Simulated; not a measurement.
# Vibrational modes of K₂Se

K₂Se in the cubic space group Fm3̄m, a = 7.451 Å. Drawn are two of the zone-centre modes. The arrows give direction and relative size of each atom's displacement. Modes computed with LDA by linear response (a plane-wave cutoff of 1061 eV and 6 × 6 × 6 k-points).

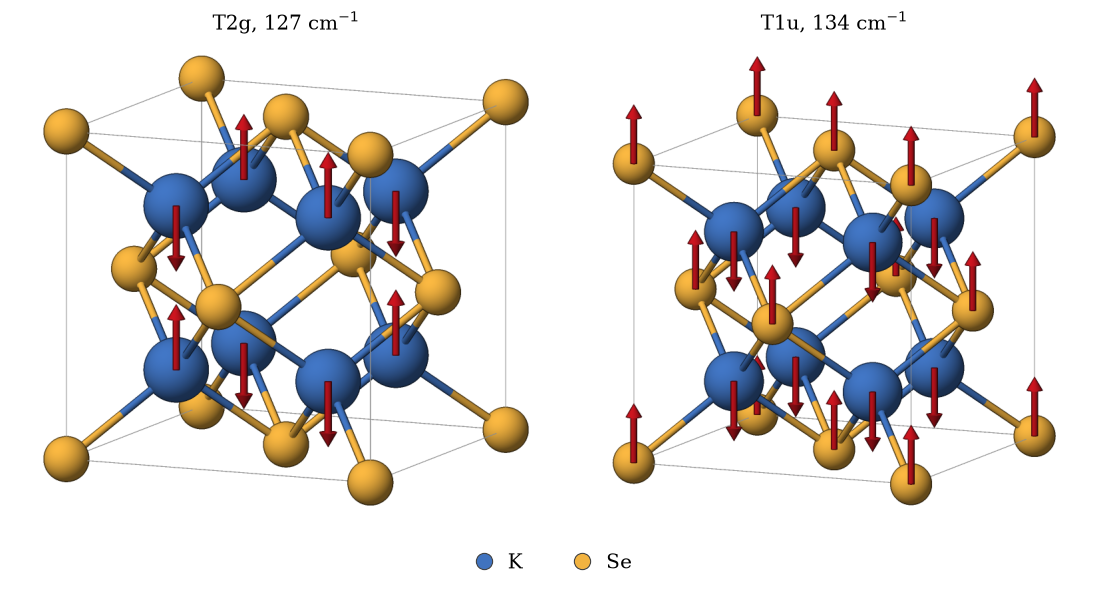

- The T2g mode at 127 cm⁻¹ is threefold, so the motion can also point elsewhere; in it the Se atom stays at rest and the K atoms move. It absorbs no infrared light.
- The T1u mode at 134 cm⁻¹ is threefold, so the motion can also point elsewhere; in it K has 50 % of the kinetic energy.
- For polar vibrations these are the transverse frequencies; the longitudinal partner, which the crystal's own electric field lifts, lies higher.

The run (DFPT phonons, LDA, K2Se, 3 atoms, k-mesh 6×6×6, cutoff 1061.2 eV) took 69 s on 4 threads of Arm Neoverse V1, shared host.
